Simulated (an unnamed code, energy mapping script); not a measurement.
# CrI2 monolayer: exchange couplings from total energies

Wanted: the magnetic order of CrI2 monolayer, its couplings and an estimate of its ordering temperature, by LDA+U (0.88 eV).

Method: LDA with U = 0.88 eV on Cr d, ortho-atomic projectors; plane waves, U on orthogonalised atomic orbitals unless named otherwise, collinear spin, no spin–orbit coupling, in the unnamed code.

## (1) The starting structure

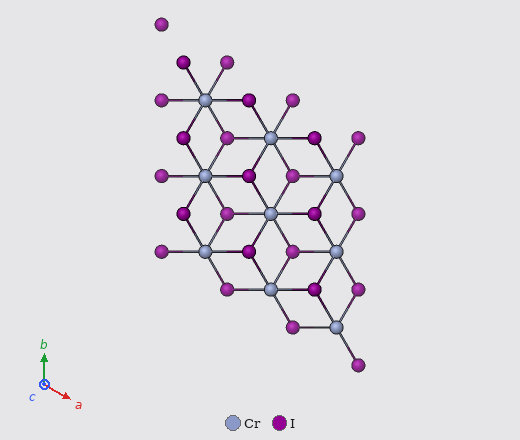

The cell as given, from above (chromium light blue, iodine purple). 3×3×1 cells are drawn. Bonds to atoms that aren't drawn are left out. Some periodic images of atoms are drawn too.

The cell holds 3 atoms: 1 Cr and 2 I. Its edges and angles: a = 4.101 Å, b = 4.101 Å, c = 18.259 Å, α = 90.0°, β = 90.0°, γ = 120.0°. It derives from CrI2. one layer cut from the bulk crystal, unrelaxed, 15 A of vacuum. Vacuum lies along c.

The cell comes from a database of computed structures, and need not be the one that the compound takes in experiment.

A Hubbard U penalises fractional filling of the shell. It raises the cost of virtual hops to the neighbours, so couplings that rest on such hops usually weaken.

## (2) Which atoms carry moments

One run in the crystal's own cell, under LDA with U = 2.8 eV on Cr d, ortho-atomic projectors, shows which elements keep a moment. Transition or f elements with 0.3 μB or more enter the spin model; moments induced on other atoms do not.

input.yaml reads:

```yaml
crystal:
  lattice:
    - [4.101191736, 0.0, 0.0]
    - [-2.050595868, 3.551736229, 0.0]
    - [0.0, 0.0, 18.25888]
  atoms:
    - { symbol: Cr, position: [0.666667, 0.333333, 0.500291], spin: 3.0 }
    - { symbol: I, position: [3.33e-07, 0.999999667, 0.410759] }
    - { symbol: I, position: [0.333333667, 0.666666333, 0.589241] }
magnetization:
  spin_polarized: true
kpoints:
  mp_grid: { grid: [7, 7, 1] }
hamiltonian:
  xc: lda
  hubbard:
    sites: [{ species: Cr, l: d, u_eff: 2.8 }]
    projectors: ortho-atomic
scf:
  occupations: { method: fermi_dirac, width: 0.05 }
output:
  eigenvalues: true
```

Launch:

```
$ dft run input.yaml --threads 4 --pin off --max-ram 8192MiB --backend cpu --events-out ev --progress --plain --runs-dir out
```

Numbers of over 12 decimals in the logs are rounded to 6 here.

The program printed:

```text
Engine: dft, aarch64-unknown-linux-gnu
Pseudopotentials: kind: paw
Pseudopotential: Cr, paw, valence charge 14, recommended cutoff 420 eV (normal), Cr.paw
Pseudopotential: I, paw, valence charge 17, recommended cutoff 420 eV (normal), I.paw
Functional definition: SPW92
  exchange = slater_x
  correlation = pw_c
Crystal: 3 atoms, lattice volume = 265.965 Å³
Basis set: ecut = 420 eV, 5161 PW (Γ)
Bands: 31, of which v1, the nominal top of the filled ones, is band 24 counted from 1 (23 counted from 0)
Symmetry: 6 space group operations
Space group: P3m1 (ITA 156), of the structure as read, at distance tolerance 6.4e-5 Å
Magnetic group: BNS 156.49 (UNI 1279), of the structure as read, at distance tolerance 6.4e-5 Å
k-points: 8 of 49 (time reversal used)
Non-local potential: Cr, projectors of the file, l = 0: 3, l = 1: 2, l = 2: 3, l = 3: 1
Non-local potential: I, projectors of the file, l = 0: 2, l = 1: 2, l = 2: 2, l = 3: 2
PAW form: soft (Blöchl's): semilocal exchange-correlation on the pseudo side does not see the compensation charge
PAW frozen core: Cr, regenerated for the run's functional, and the local potential with it (the file was generated under x = pbe(κ = 0.804, μ = 0.219515), c = pbe(β = 0.066725))
PAW frozen core: I, regenerated for the run's functional, and the local potential with it (the file was generated under x = pbe(κ = 0.804, μ = 0.219515), c = pbe(β = 0.066725))
PAW one-centre angular grid: Cr, 590 points (default); XC on 64 Gauss nodes
PAW one-centre angular grid: I, 590 points (default); XC on 64 Gauss nodes
Initial density: superposition of atomic densities (neutral atoms: chi_scale 0, normalization atom)
Starting moments: Σ|m| = 3 μB on 1 of 3 sites
Initial wavefunctions: pseudopotential atomic-orbital guess
Functional: x = slater, c = lda
SCF iter   1: F=—  HF=-18033.524555 eV  |F-HF|=—  |Δ(HF+E_count)|=         —  Δρ=2.09e-2 (↑1.23e-2 ↓2.09e-2)  dr2=2.64e0  dr2_m=2.60e-1  M=4.000 μB ∫|m|=4.062 μB  β_m=1.00  ethr=3.10e-3  ⟨swp⟩=11.3  Hψ=2798  notcnv=0
preconditioner: auto → Resta (q_TF=auto, 2.051 Å⁻¹)  ε∞=2.3  [insulator: Δε(μ)=0.123 eV  Ē_g=8.913 eV  σ=0.050 eV  W_gap=0.54  n_scr=52 (ndim 8)  ℏωp=10.2 eV  f_vac=0.625  D(μ)=2.63/eV (n_scr^D=6)  ε∞_Penn≈2.3  vacuum switching on, ρ_ref=5.8e-3 e/Å³]
spin=Collinear: Resta preconditioning applied to the charge; magnetization (m = ρ↑ − ρ↓) channel mixes plain (no charge-response kernel on spin).
SCF iter   2: F=—  HF=-18033.431864 eV  |F-HF|=—  |Δ(HF+E_count)|=   9.27e-2  Δρ=9.23e-3 (↑9.23e-3 ↓7.34e-3)  dr2=1.76e-1  dr2_m=1.34e-1  M=4.000 μB ∫|m|=4.418 μB  β_m=1.00  ethr=3.10e-3  ⟨swp⟩=3.3  Hψ=1044  notcnv=0  defer=24
[...]
SCF iter   8: F=—  HF=-18033.702149 eV  |F-HF|=—  |Δ(HF+E_count)|=   1.80e-2  Δρ=1.89e-4 (↑1.89e-4 ↓1.15e-4)  dr2=2.93e-4  dr2_m=4.28e-5  M=4.000 μB ∫|m|=4.539 μB  β_m=0.58  ethr=9.46e-8  ⟨swp⟩=2.8  Hψ=998  notcnv=0  defer=25
SCF iter   9: F=—  HF=-18033.702112 eV  |F-HF|=—  |Δ(HF+E_count)|=   3.71e-5  Δρ=1.16e-4 (↑1.16e-4 ↓7.56e-5)  dr2=1.52e-4  dr2_m=1.93e-5  M=4.000 μB ∫|m|=4.540 μB  β_m=0.55  ethr=9.46e-8  ⟨swp⟩=3.0  Hψ=925  notcnv=0  defer=25
[...]
SCF 1 converged in 15 iterations: F = -18033.702096 eV  dr2 = 6.16e-11
[...]
Symmetry: 2 space group operations
k-points: 16 of 49 (time reversal used)
[...]
Starting moments: Σ|m| = 3 μB on 1 of 3 sites; this step starts from the density that it was given
[...]
SCF 2 converged in 7 iterations: F = -18033.708512 eV  dr2 = 1.40e-8
[...]
SCF 3 converged in 2 iterations: F = -18033.708512 eV  dr2 = 1.62e-9
Symmetry: 1 space group operations
k-points: 25 of 49 (time reversal used)
[...]
an SCF along what the orbitals of the run's state read of its open shells (or to have them read: on a GPU, or by another smearing), with 5 of the crystal's symmetry operations given up (25 k-points in place of 8), reached no lower state that the run goes on to. This is no proof of a minimum
SCF converged after 2 iterations
Magnetization: 4.0000 μB (26.0000 up, 22.0000 down)
Absolute magnetization: 4.4489 μB (∫|ρ↑−ρ↓|, with the PAW one-centre terms)
Spin contamination: 0.1537 ħ² per cell (⟨S²⟩ above its minimum at these occupations)
Per-site moments (μB) at R_I (Å): [(3.835723, 1.184412), (-0.086837, 1.186897), (-0.085556, 1.184412)]
Free energy (F): -18033.708512 eV
Harris-Foulkes:  -18033.708512 eV  (|F-HF|=1.37e-9)
Internal energy: -18033.693898 eV  (E = F + TS)
E sigma→0 (E₀):  -18033.701205 eV
Entropy (-TS):   -0.014614 eV (-4.871 meV/atom)
Fermi energy:    -0.582110 eV
--- Per-component energies (eV) ---
  E_band       = -1418.275994
  E_kinetic    = 720.159555
  E_local      = -28297.478359  (includes V_loc(G=0)·N_el)
  E_nonlocal   = -80.877759
  E_hartree    = 13880.807351
  E_xc         = -389.490387
  E_vxc        = -430.330160  (∫ρ·V_xc dr)
  E_hubbard    = 0.877666  (on-site DFT+U / exact-exchange correction)
  E_vhub       = -4.941509  (the Hubbard potential's part of the band-sum identity)
  E_paw        = -10466.024880  (= ΣΔE_a)
  E_vpaw       = -1086.422003  (= ΣTr[D̂ρ^β])
  E_aug_tail   = 0.000482  (compensation charges beyond the density's cutoff)
  E_ewald      = 6596.404877
  E_core_change = 1.927555  (= ΣΔE_core)
  E_smearing   = -0.014614  (= −TS)
  E_closure    = -0.000000  (closes the sum)
  Σ components = -18033.708512   (vs F -18033.708512, Δ=0.00e0)
--- Band table (eV; the first three rows and the last of 32) ---
  k-point 0 ↑: bands = [... 20 lower, -2.9332, -2.7348, -2.6792, -1.9673, -1.9360, -0.3756, -0.0668, 2.4288, ... 3 higher]
  k-point 1 ↑: bands = [... 20 lower, -3.1322, -3.1124, -2.5080, -2.0894, -1.9974, -0.9600, -0.1512, 3.0920, ... 3 higher]
  k-point 2 ↑: bands = [... 20 lower, -3.4259, -3.2554, -2.8440, -2.2893, -2.2631, -1.0773, -0.2145, 2.9502, ... 3 higher]
  k-point 15 ↓: bands = [... 20 lower, -2.9322, -2.7086, 2.2423, 2.7058, 2.7513, 2.8785, 3.0770, 3.8350, ... 3 higher]
Occupation matrices written to <dir>
```

It took 64 s on 4 threads of Arm Neoverse V2, shared host; peak memory 1.1 GiB; 4.1 min of CPU time.

Reading the cycles: dr2 is the Hartree energy of the density residual (eV), the measure of convergence; HF is the Harris–Foulkes estimate of the energy, which meets the free energy F at convergence.

Spin moment in the sphere by atom:

| atom | spin moment in the sphere (μB) |
| --- | --- |
| Cr1 | 3.84 |
| I2 | -0.09 |
| I3 | -0.09 |

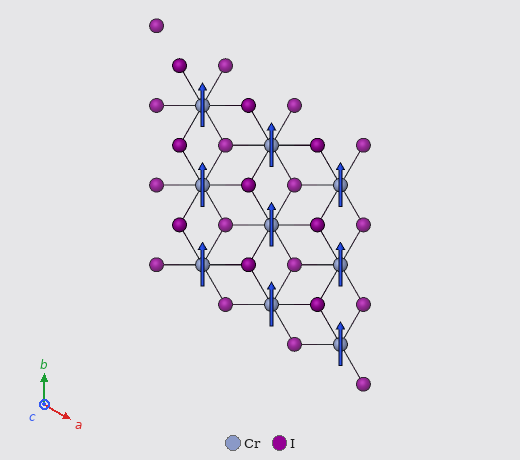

Spin moment in the sphere as arrows, the longest 3.84 μB. Up and down stand for the sign. Arrows give size and sign along the axis of quantisation, drawn up and down the page. Bonds to atoms that aren't drawn are left out. 3×3×1 cells are drawn. Some periodic images of atoms are drawn too.

The run ends ferromagnetic; Cr carries the moments.

## (3) Seed run in the crystal's own cell

A corrected shell can settle in several orbital fillings. One parallel run, with an occupation width a fifth wider than the orders use, therefore is to supply the occupation matrices. All orders start from them.

input.yaml, the sections that differ from step 2:

```yaml
kpoints:
  mp_grid: { grid: [9, 9, 1] }
hamiltonian:
  xc: lda
  hubbard:
    sites: [{ species: Cr, l: d, u_eff: 0.88 }]
    projectors: ortho-atomic
scf:
  occupations: { method: fermi_dirac, width: 0.06 }
# crystal, magnetization, output: as in step 2
```

The program printed:

```text
[...]
Crystal: 3 atoms, lattice volume = 265.965 Å³
Basis set: ecut = 420 eV, 5161 PW (Γ)
Bands: 31, of which v1, the nominal top of the filled ones, is band 24 counted from 1 (23 counted from 0)
Symmetry: 6 space group operations
[...]
k-points: 12 of 81 (time reversal used)
[...]
Starting moments: Σ|m| = 3 μB on 1 of 3 sites
[...]
SCF iter   1: F=—  HF=-18034.550191 eV  |F-HF|=—  |Δ(HF+E_count)|=         —  Δρ=2.00e-2 (↑1.41e-2 ↓2.00e-2)  dr2=2.95e0  dr2_m=2.15e-1  M=4.000 μB ∫|m|=4.005 μB  β_m=1.00  ethr=3.10e-3  ⟨swp⟩=11.1  Hψ=4146  notcnv=0
[...]
SCF iter  13: F=-18034.411501 eV  HF=-18034.411501 eV  |F-HF|=1.93e-9  |Δ(HF+E_count)|=   1.93e-8  Δρ=1.18e-6 (↑1.18e-6 ↓6.43e-7)  dr2=1.33e-9  dr2_m=1.74e-9  M=4.000 μB ∫|m|=4.253 μB  ethr=5.55e-11  ⟨swp⟩=2.3  Hψ=2236  notcnv=0
SCF 1 converged in 13 iterations: F = -18034.411501 eV  dr2 = 1.33e-9
[...]
SCF converged after 13 iterations
Magnetization: 4.0000 μB (26.0000 up, 22.0000 down)
Absolute magnetization: 4.2554 μB (∫|ρ↑−ρ↓|, with the PAW one-centre terms)
[...]
Per-site moments (μB) at R_I (Å): [(3.742812, 1.184412), (-0.053276, 1.186897), (-0.052327, 1.184412)]
Free energy (F): -18034.411501 eV
[...]
Internal energy: -18034.368645 eV  (E = F + TS)
E sigma→0 (E₀):  -18034.390073 eV
Entropy (-TS):   -0.042856 eV (-14.285 meV/atom)
Fermi energy:    -0.299844 eV
[...]
--- Band table (eV; the first three rows and the last of 24) ---
  k-point 0 ↑: bands = [... 20 lower, -2.1653, -2.1653, -1.9596, -1.9596, -1.9031, 0.0276, 0.0276, 2.4427, ... 3 higher]
  k-point 1 ↑: bands = [... 20 lower, -2.5516, -2.4741, -2.0888, -1.7509, -1.6269, -0.3118, -0.0400, 2.8844, ... 3 higher]
  k-point 2 ↑: bands = [... 20 lower, -2.8386, -2.5697, -2.1448, -1.6711, -1.5735, -0.5855, -0.1284, 3.3709, ... 3 higher]
  k-point 11 ↓: bands = [... 20 lower, -3.0379, -3.0333, 1.7711, 2.0121, 2.0172, 2.3435, 2.3495, 4.0252, ... 3 higher]
Occupation matrices written to <dir>
```

It took 6.8 s on 4 threads; peak memory 0.6 GiB.

Numbers from this step:

| Property | Result |
| --- | --- |
| final state | ferromagnetic |
| electrons in the corrected shells | 4.830 e |
| largest moment | 3.743 μB |

## (4) Parallel start in cell A (6 atoms)

The parallel order is the zero of energy for this cell and mesh.

input.yaml reads:

```yaml
crystal:
  lattice:
    - [4.101191736, 0.0, 0.0]
    - [-4.101191736, 7.103472458, 0.0]
    - [0.0, 0.0, 18.25888]
  atoms:
    - { symbol: Cr, position: [0.666667, 0.1666665, 0.500291], spin: 3.0 }
    - { symbol: Cr, position: [0.666667, 0.6666665, 0.500291], spin: 3.0 }
    - { symbol: I, position: [3.33e-07, 0.499999834, 0.410759] }
    - { symbol: I, position: [3.33e-07, 0.999999834, 0.410759] }
    - { symbol: I, position: [0.333333667, 0.333333166, 0.589241] }
    - { symbol: I, position: [0.333333667, 0.833333166, 0.589241] }
magnetization:
  spin_polarized: true
kpoints:
  mp_grid: { grid: [10, 5, 1] }
hamiltonian:
  xc: lda
  hubbard:
    sites:
      - { species: Cr, l: d, u_eff: 0.88 }
      - { site: 0, l: d, u_eff: 0.88, starting_ns: [{ spin: up, occupation_matrix: cr1_major }, { spin: down, occupation_matrix: cr1_minor }] }
      - { site: 1, l: d, u_eff: 0.88, starting_ns: [{ spin: up, occupation_matrix: cr1_major }, { spin: down, occupation_matrix: cr1_minor }] }
    projectors: ortho-atomic
    occupation_matrices:
      cr1_major:
        matrix:
          - [0.99, 0.0, 0.0, 0.0, 0.0]
          - [0.0, 0.809, 0.0, 0.0, 0.124]
          - [0.0, 0.0, 0.809, 0.124, 0.0]
          - [0.0, 0.0, 0.124, 0.904, 0.0]
          - [0.0, 0.124, 0.0, 0.0, 0.904]
      cr1_minor:
        matrix:
          - [0.039, 0.0, 0.0, 0.0, 0.0]
          - [0.0, 0.111, 0.0, 0.0, -0.052]
          - [0.0, 0.0, 0.111, -0.052, 0.0]
          - [0.0, 0.0, -0.052, 0.077, 0.0]
          - [0.0, -0.052, 0.0, 0.0, 0.077]
scf:
  occupations: { method: fermi_dirac, width: 0.05 }
output:
  eigenvalues: true
  write_density: true
  write_potential: true
  elf: true
  volumetric_format: npy
```

The program printed:

```text
[...]
Crystal: 6 atoms, lattice volume = 531.931 Å³
Basis set: ecut = 420 eV, 10391 PW (Γ)
Bands: 62, of which v1, the nominal top of the filled ones, is band 48 counted from 1 (47 counted from 0)
Symmetry: 4 space group operations
[...]
k-points: 18 of 50 (time reversal used)
[...]
Starting moments: Σ|m| = 6 μB on 2 of 6 sites
[...]
SCF iter   1: F=—  HF=-36069.282100 eV  |F-HF|=—  |Δ(HF+E_count)|=         —  Δρ=2.01e-2 (↑1.43e-2 ↓2.01e-2)  dr2=6.03e0  dr2_m=4.35e-1  M=8.000 μB ∫|m|=8.013 μB  β_m=1.00  ethr=3.10e-3  ⟨swp⟩=13.2  Hψ=11737  notcnv=0  defer=12
[...]
SCF iter  14: F=-36068.810592 eV  HF=-36068.810592 eV  |F-HF|=1.67e-10  |Δ(HF+E_count)|=   4.06e-9  Δρ=2.01e-7 (↑2.01e-7 ↓1.98e-7)  dr2=1.38e-10  dr2_m=1.61e-10  M=8.000 μB ∫|m|=8.512 μB  ethr=3.23e-12  ⟨swp⟩=1.0  Hψ=5325  notcnv=0
SCF 1 converged in 14 iterations: F = -36068.810592 eV  dr2 = 1.38e-10
[...]
WARN: The output density's exchange-correlation potential varies sharply where the density is thin. Do not read a vacuum level from v_tot or v_xc, or from such a field of the output density. On a cell that repeats whose density bears no net charge and no dipole along the vacuum's axis use v_es (v_loc + v_h of the components); under efield.dipole_correction with no amplitude use v_es + v_field, which holds any externa [...]
SCF converged after 14 iterations
an eigenvalue changed by more than its tolerance at an iteration that met the thresholds in force, so the SCF went on 1 time: the last check found none over its tolerance
Magnetization: 8.0000 μB (52.0000 up, 44.0000 down)
Absolute magnetization: 8.5172 μB (∫|ρ↑−ρ↓|, with the PAW one-centre terms)
[...]
Per-site moments (μB) at R_I (Å): [(3.743749, 1.184412), (3.743749, 1.184412), (-0.053992, 1.186897), (-0.053992, 1.186897), (-0.053033, 1.184412), (-0.053033, 1.184412)]
Free energy (F): -36068.810592 eV
[...]
Internal energy: -36068.748222 eV  (E = F + TS)
E sigma→0 (E₀):  -36068.779407 eV
Entropy (-TS):   -0.062370 eV (-10.395 meV/atom)
Fermi energy:    -0.290900 eV
[...]
--- Specified on-site occupations, and those of the state reported ---
  electrons in the specified blocks: 9.6620 specified, 9.6619 found
  site 1 (l=d) ↓: largest change of an orbital's occupation 0.0005; electrons 0.4150 specified, 0.4144 found; spectral distance 0.0008
[...]
site 0 (l=d) ↑: largest change of an orbital's occupation 0.0005; electrons 4.4160 specified, 4.4166 found; spectral distance 0.0006
[...]
--- Band table (eV; the first three rows and the last of 36) ---
  k-point 0 ↑: bands = [... 44 lower, -2.1642, -1.9606, -1.9606, -1.9014, -1.8823, -1.7850, -0.1359, -0.1100, ... 10 higher]
  k-point 1 ↑: bands = [... 44 lower, -2.2106, -2.0827, -1.8339, -1.7708, -1.7165, -1.6423, -0.2627, -0.2385, ... 10 higher]
  k-point 2 ↑: bands = [... 44 lower, -2.1777, -2.1322, -1.7267, -1.6687, -1.6119, -1.5701, -0.5756, -0.4741, ... 10 higher]
  k-point 17 ↓: bands = [... 44 lower, 1.5917, 1.5917, 1.9213, 1.9213, 1.9859, 1.9859, 2.3270, 2.3270, ... 10 higher]
Occupation matrices written to <dir>
```

The job ended after 57 s (4 threads; peak memory 1.9 GiB).

Spin moment in the sphere by atom:

| atom | spin moment in the sphere (μB) |
| --- | --- |
| Cr1 | 3.74 |
| Cr2 | 3.74 |
| I3 | -0.05 |
| I4 | -0.05 |
| I5 | -0.05 |
| I6 | -0.05 |

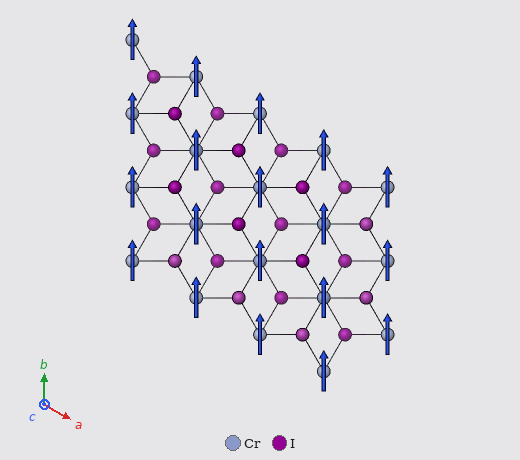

Spin moment in the sphere as arrows, the longest 3.74 μB. Up and down stand for the sign. Arrows give size and sign along the axis of quantisation, drawn up and down the page. 3×1×1 cells are drawn. Some periodic images of atoms are drawn too.

The run ends ferromagnetic.

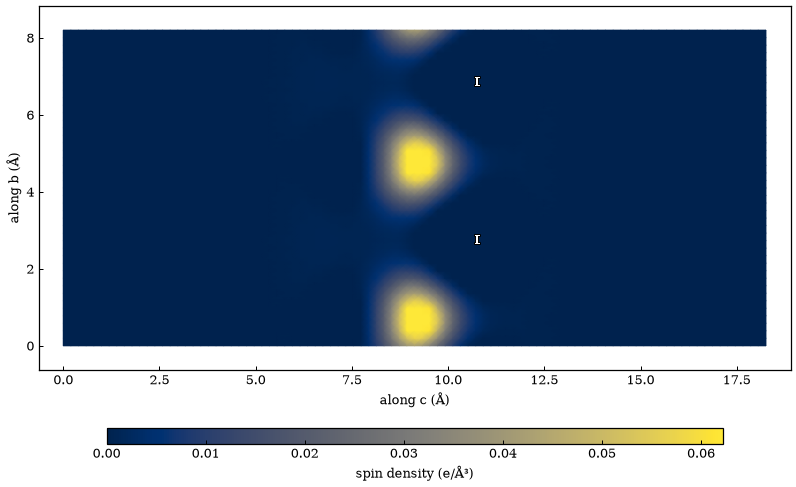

Spin density in the cb plane at fractional x = 0.333, with atoms of I within 0.2 Å of it.

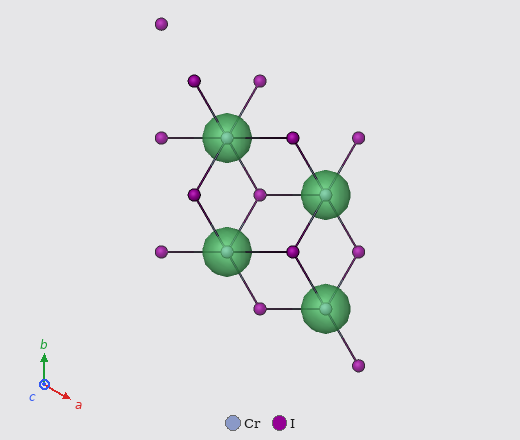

Surface of spin density = 0.29 e/Å³, which holds about 70 % of the integral of its size. 2×1×1 cells are drawn. Bonds to atoms that aren't drawn are left out.

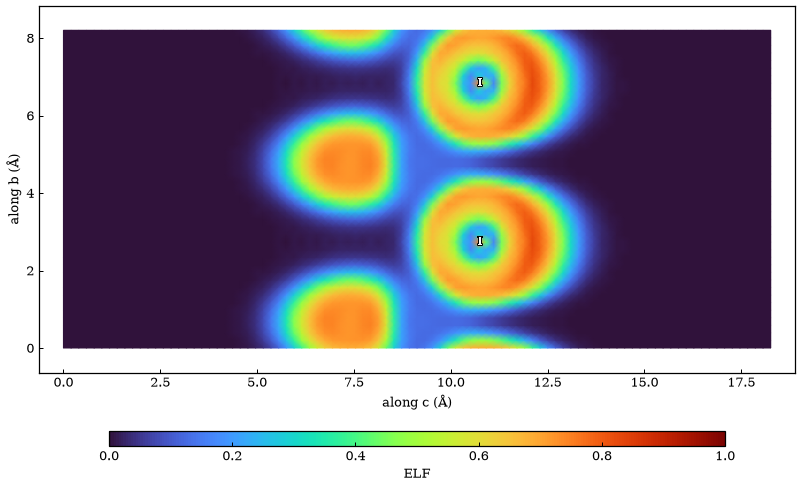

ELF in the cb plane at fractional x = 0.333, with atoms of I within 0.2 Å of it. It is the smooth field of the valence electrons, not physical close to the nuclei.

(Continued in part 2 of 3.)

[Logs and program files are shortened in this print: banners, set-up blocks, solver, clock and traceback lines can be left out without a mark of their own.]

[Logs are printed without paths, hosts, clocks, repeated set-up lines and the standing remarks that a program may print on its own settings, such as how far it seeks lower states.]

[Hosts, paths, dates, database ids (printed as entryN), source tags and the programs' standing remarks are cut or masked in the printed files.]

[Where a cell is said to come from a database of computed structures, the database is the Materials Project.]
